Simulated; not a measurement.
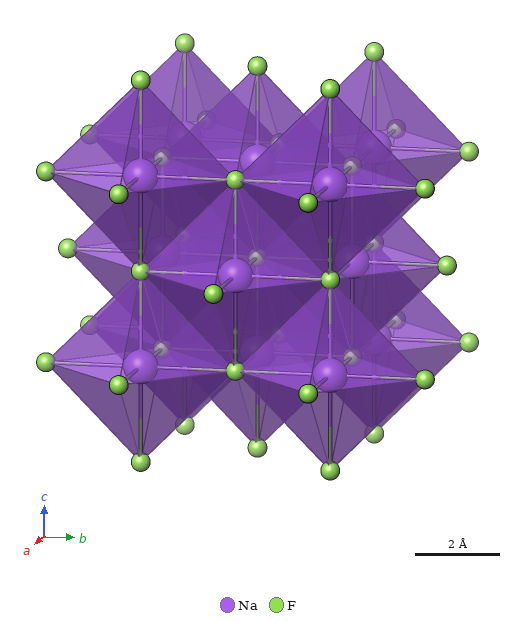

**Figure 1.** The input geometry (polyhedral view of the cell 4 times as large as that of the calculation, set on its symmetry axes, seen slightly off an axis; polyhedra are completed across the faces of the cell).

Run report: NaF, field-gradient calculation

System: NaF (2 atoms in the cell).
Method: DFT, PBE, plane-wave PAW, default files, scalar-relativistic, no spin polarisation.

The structure derives from an entry of the Crystallography Open Database.

### Log
```
Engine: dft, aarch64-unknown-linux-gnu
Pseudopotentials: kind: paw
Pseudopotential: Na, paw, valence charge 9, recommended cutoff 420 eV (normal), Na.paw
Pseudopotential: F, paw, valence charge 7, recommended cutoff 420 eV (normal), F.paw
Functional definition: PBE
  parameter kappa = 0.804
  parameter beta = 0.06672455060314922
  exchange = pbe_x(kappa = kappa, mu = beta*pi^2/3)
  correlation = pbe_c(beta = beta)
Crystal: 2 atoms, lattice volume = 24.974 Å³
Basis set: ecut = 420 eV, 531 PW (Γ), exchange–correlation on 48×48×48 points (8 copies of the dense FFT grid, shifted against one another)
Bands: 12, of which v1, the nominal top of the filled ones, is band 8 counted from 1 (7 counted from 0)
Symmetry: 48 space group operations
Space group: Fm-3m (ITA 225), of the structure as read, at distance tolerance 2.9e-5 Å
k-points: 29 of 512
Non-local potential: Na, projectors of the file, l = 0: 3, l = 1: 2, l = 2: 1
Non-local potential: F, projectors of the file, l = 0: 2, l = 1: 2, l = 2: 1
PAW form: soft (Blöchl's): semilocal exchange-correlation on the pseudo side does not see the compensation charge
PAW one-centre angular grid: Na, 110 points (default); XC on 64 Gauss nodes
PAW one-centre angular grid: F, 110 points (default); XC on 64 Gauss nodes
Initial density: superposition of atomic densities (neutral atoms: chi_scale 0, normalization atom), corrected by the library's trained network
Initial wavefunctions: pseudopotential atomic-orbital guess
Functional: x = pbe(κ = 0.804, μ = 0.2195149727645171), c = pbe(β = 0.06672455060314922)
SCF iter   1: F=—  HF=-2297.425551 eV  |F-HF|=—  |Δ(HF+E_count)|=         —  Δρ=7.39e-4  dr2=8.92e-5  ethr=1.77e-3  ⟨swp⟩=5.9  Hψ=1970  notcnv=0
preconditioner: auto → none  [insulator: Δε(μ)=6.290 eV  Ē_g=26.380 eV  σ=0.020 eV  W_gap=1.00  n_scr=8 (ndim 8)  ℏωp=27.8 eV  f_vac=0.108  D(μ)=0.00/eV (n_scr^D=0)  ε∞_Penn≈2.1]
SCF iter   2: F=—  HF=-2297.425203 eV  |F-HF|=—  |Δ(HF+E_count)|=   3.48e-4  Δρ=9.98e-4  dr2=1.38e-4  ethr=5.57e-7  ⟨swp⟩=2.3  Hψ=862  notcnv=0
SCF iter   3: F=—  HF=-2297.425178 eV  |F-HF|=—  |Δ(HF+E_count)|=   2.48e-5  Δρ=3.27e-4  dr2=1.21e-5  ethr=5.57e-7  ⟨swp⟩=2.0  Hψ=427  notcnv=0
SCF iter   4: F=—  HF=-2297.425194 eV  |F-HF|=—  |Δ(HF+E_count)|=   1.53e-5  Δρ=4.19e-5  dr2=1.40e-7  ethr=7.54e-8  ⟨swp⟩=2.7  Hψ=540  notcnv=0
SCF iter   5: F=—  HF=-2297.425195 eV  |F-HF|=—  |Δ(HF+E_count)|=   1.40e-6  Δρ=4.13e-5  dr2=2.86e-7  ethr=8.78e-10  ⟨swp⟩=2.0  Hψ=554  notcnv=0
SCF iter   6: F=-2297.425195 eV  HF=-2297.425195 eV  |F-HF|=2.98e-8  |Δ(HF+E_count)|=   7.77e-8  Δρ=1.38e-5  dr2=3.28e-8  ethr=6.25e-10  ⟨swp⟩=2.0  Hψ=1120  notcnv=0
SCF 1 converged in 6 iterations: F = -2297.425195 eV  dr2 = 3.28e-8
  greatest PAW one-centre occupation: 0.999 electrons in one spin orbital (limit 2), on the Na atom at site 0 (counted from 0), in its partial waves of l = 0
```

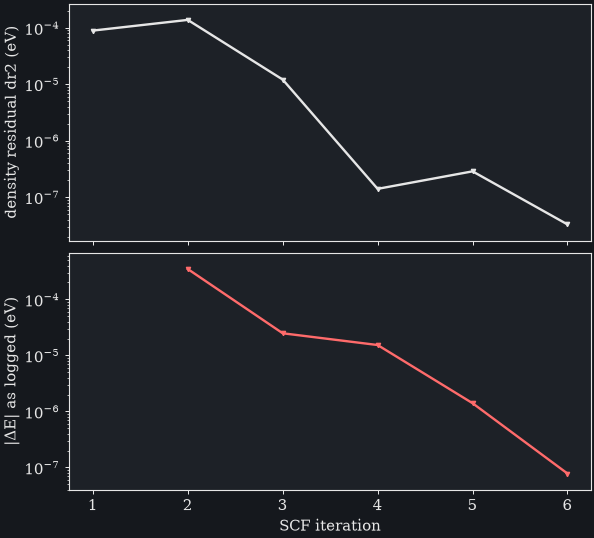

**Figure 2.** Convergence of the self-consistent field: density residual dr2 and size of the energy change against the SCF iteration. The residual comes down, with one marked jump up, by a factor of about 2, at step 5.

```
SCF converged after 6 iterations
Free energy (F): -2297.425195 eV
Harris-Foulkes:  -2297.425195 eV  (|F-HF|=2.98e-8)
Internal energy: -2297.425195 eV  (E = F + TS)
E sigma→0 (E₀):  -2297.425195 eV
Fermi energy:    4.156562 eV
--- Per-component energies (eV) ---
  E_band       = -233.989576
  E_kinetic    = 329.230052
  E_local      = -1695.165264  (includes V_loc(G=0)·N_el)
  E_nonlocal   = 188.693711
  E_hartree    = 601.562879
  E_xc         = -120.200456
  E_vxc        = -154.184328  (∫ρ·V_xc dr)
  E_paw        = -463.637228  (= ΣΔE_a)
  E_vpaw       = -105.685663  (= ΣTr[D̂ρ^β])
  E_aug_tail   = 0.002013  (compensation charges beyond the density's cutoff)
  E_ewald      = -1137.910901
  E_smearing   = -0.000000  (= −TS)
  E_closure    = 0.000000  (closes the sum)
  Σ components = -2297.425195   (vs F -2297.425195, Δ=0.00e0)
--- Forces (eV/Å), atoms counted from 1 ---
  atom   1  Na    -0.00000000    -0.00000000    -0.00000000
  atom   2  F      0.00000000    -0.00000000    -0.00000000
  max |Σ_I F_I| component: 3.10e-29 eV/Å
--- Stress (GPa, compression-positive) ---
        1.921837      -0.000000       0.000000
       -0.000000       1.921837       0.000000
       -0.000000      -0.000000       1.921837
  P = ⅓ Tr σ = 1.9218 GPa (19.218 kbar)
--- PAW observables at the nuclei: V_zz in 10²¹ V/m², potentials from the cell's mean, atoms counted from 1 ---
  atom   1  Na V_zz =    -0.000000   η = 0.0000   by run symmetry: forbidden   C_q = -0.0000 MHz
            electrostatic potential = -976.677180 V   contact ρ = 5904.330666 e/Å³
  atom   2  F  V_zz =    -0.000000   η = 0.0000   by run symmetry: forbidden
            electrostatic potential = -735.376278 V   contact ρ = 3126.159881 e/Å³
--- Band table (eV; the first three rows and the last of 29) ---
  k-point 0: bands = ["-46.1004", "-18.1632", "-17.9650", "-17.9650", "-17.9650", "0.9907", "0.9907", "0.9907", "7.2856", "19.9515", "19.9515", "19.9515"]
  k-point 1: bands = ["-46.0985", "-18.3745", "-17.9667", "-17.9667", "-17.7351", "0.6991", "0.9536", "0.9536", "7.8290", "18.2204", "20.1870", "20.1870"]
  k-point 2: bands = ["-46.0939", "-18.6042", "-17.9710", "-17.9710", "-17.4603", "0.1045", "0.8647", "0.8647", "9.1430", "16.1290", "20.7038", "20.7038"]
  k-point 28: bands = ["-46.0835", "-18.4138", "-18.0596", "-18.0596", "-17.4933", "0.1252", "0.1252", "0.4255", "14.1919", "14.1919", "16.1699", "17.8235"]
--- Löwdin populations: 2 sites ---
  site symbol       q [e]
     0     Na      8.2051
     1      F      7.7500
  spilling = 0.002808 (of n_electrons = 16.000000)
```

### File populations.tsv
```
# site	symbol	l	j	q
# orbitals = lowdin
# n_electrons = 16.000000
# spilling = 0.002808
0	Na	0_2S	-	1.978808
0	Na	0_3S	-	0.230518
0	Na	1_2P	-	5.995767
1	F	0_2S	-	1.920268
1	F	1_2P	-	5.829717
```

The run was set up as follows.

### The input
```yaml
crystal:
  lattice:
    - [0.0, 2.32, 2.32]
    - [2.32, 0.0, 2.32]
    - [2.32, 2.32, 0.0]
  atoms:
    - { symbol: Na, position: [0.0, 0.0, 0.0] }
    - { symbol: F, position: [0.5, 0.5, 0.5] }
kpoints:
  mp_grid: { grid: [8, 8, 8] }
scf:
  occupations: { method: fermi_dirac, width: 0.02 }
hamiltonian:
  xc: pbe
  pseudopotentials: { kind: paw }
output:
  forces: true
  stress: true
  populations: true
  efg: { quadrupole_moments_barn: { Na: 0.104 }, contact_densities: true }
```

Run as:
```bash
dft run input.yaml --threads 1 --pin off --max-ram 3072MiB --backend cpu --events-out ev --progress --plain --runs-dir out
```

### Results in brief

| quantity | value |
| --- | --- |
| outcome | converged |
| space group (tolerance 0.01 Å) | Fm-3m (225) |
| electrons treated | 16 |
| free energy | −2297.4252 eV |
| Fermi energy | 4.157 eV |
| gap on the k-point mesh | 6.29 eV |
| pressure | 1.92 GPa |
| field gradient V_zz (10²¹ V/m²) | zero at all sites |
| largest force (length of the vector) | under 0.001 eV/Å |
| hardware | 1 thread of Arm Neoverse N1, 54 GiB of memory available, shared host |
| wall time | 3.1 s |
| peak memory | 0.29 GiB |
